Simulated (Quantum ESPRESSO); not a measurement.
## Cs: heat capacity C_V against temperature, fitted and tested on a withheld row

System: Cs, 1 Cs in the cell, space group Im-3m. Cell as run: a = 5.332, b = 5.332, c = 5.332 Å, angles 70.5, 109.5, 70.5°, 1 atoms. From the study “Cs (Im-3m): from the cell to the phonon bands”.

Method: DFT PBE, scalar-relativistic, plane waves, PseudoDojo norm-conserving pseudopotentials (Quantum ESPRESSO 7.5). Settings shared by all rows: cutoff 55 Ry, 8×8×8 k-mesh, Marzari-Vanderbilt occupations, smearing width 0.02 Ry, 4×4×4 q-mesh, acoustic sum rule “simple”, DOS mesh 10×10×10. These are harmonic frequencies at zero temperature: anharmonic shifts and linewidths and thermal expansion are left out. Spin-orbit coupling is left out, which can matter for the heavy elements here.

Harmonic thermodynamic functions per atom, summed over the density of states scaled to three modes an atom; melting is ignored.

The table, with one value held back:

```
temperature (K)  heat capacity C_V (J/mol-atom/K)
              0                              0.00
             50                             24.00
            100                             24.70
            200                                 ?
            300                             24.92
            400                             24.93
            500                             24.93
            600                             24.94
            700                             24.94
            800                             24.94
            900                             24.94
           1000                             24.94
```

Choose a law, fit it, and give the withheld heat capacity C_V (temperature = 200 K).

**Law.** At high temperature the harmonic heat capacity approaches 3R as C_V = 3R (1 − Θ²/20T² + b/T⁴), a parabola in 1/T², with Θ the second-moment Debye temperature. Only rows above 0.85 × 3R are used. In symbols, C_V = c0 + c1 w + c2 w², w = 10⁴/T², with heat capacity C_V in J/mol-atom/K.

**Fit.** Least squares on 10 rows gives c0 = 24.9442, c1 = -0.24636 and c2 = 0.0025763.

```
temperature (K)         w  computed     fit  computed − fit
             50         4     24.00  24.000           0.000
            100         1     24.70  24.700           0.000
            300   0.11111     24.92  24.917           0.003
            400    0.0625     24.93  24.929           0.001
            500      0.04     24.93  24.934          -0.004
            600  0.027778     24.94  24.937           0.003
            700  0.020408     24.94  24.939           0.001
            800  0.015625     24.94  24.940           0.000
            900  0.012346     24.94  24.941          -0.001
           1000      0.01     24.94  24.942          -0.002
```

The intercept, 24.94, stands against 3R = 24.94 J/(mol K). From the linear term, Θ = √(−20 × 10⁴ c1 / c0) = 44.4 K.

**Prediction.** At temperature = 200 K, w = 0.25, so the law predicts 24.883 J/mol-atom/K. The computed value is 24.88 J/mol-atom/K, within one unit of its last digit of the prediction. The row lies between fitted rows, so this is an interpolation. The miss is of the size of the rounding of the printed values.

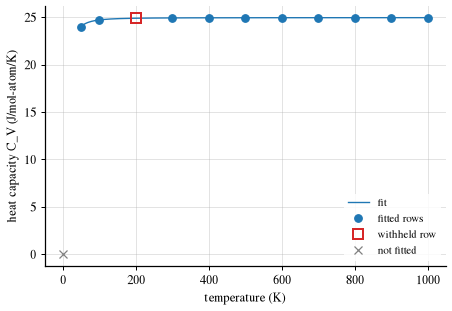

The rows, the fitted law and the withheld row.

Measured cost of this study's runs, whether or not they are used above (PBE, Cs, 1 atom, k-mesh 8×8×8, cutoff 55 Ry), on shared hosts:

| program | run | q-mesh | hardware | wall time |
| --- | --- | --- | --- | --- |
| Quantum ESPRESSO's pw.x | SCF | – | 4 MPI ranks of Arm Neoverse V1 | 9.3 s |
| Quantum ESPRESSO's ph.x | phonons by linear response | 4×4×4 | 4 MPI ranks of Arm Neoverse V1 | 25 min |
| Quantum ESPRESSO's matdyn.x | phonon density of states | 4×4×4 | 1 thread of Arm Neoverse V1 | 0.55 s |

Each time is that of one step. Some steps read the files of earlier runs, which need not all be listed here.

[Host names and launcher messages were left out of these logs when they were recorded.]

[Logs are printed without paths, hosts, clocks, repeated set-up lines and the standing remarks that a program may print on its own settings, such as how far it seeks lower states.]

[Hosts, paths, dates, database ids (printed as entryN), source tags and the programs' standing remarks are cut or masked in the printed files.]
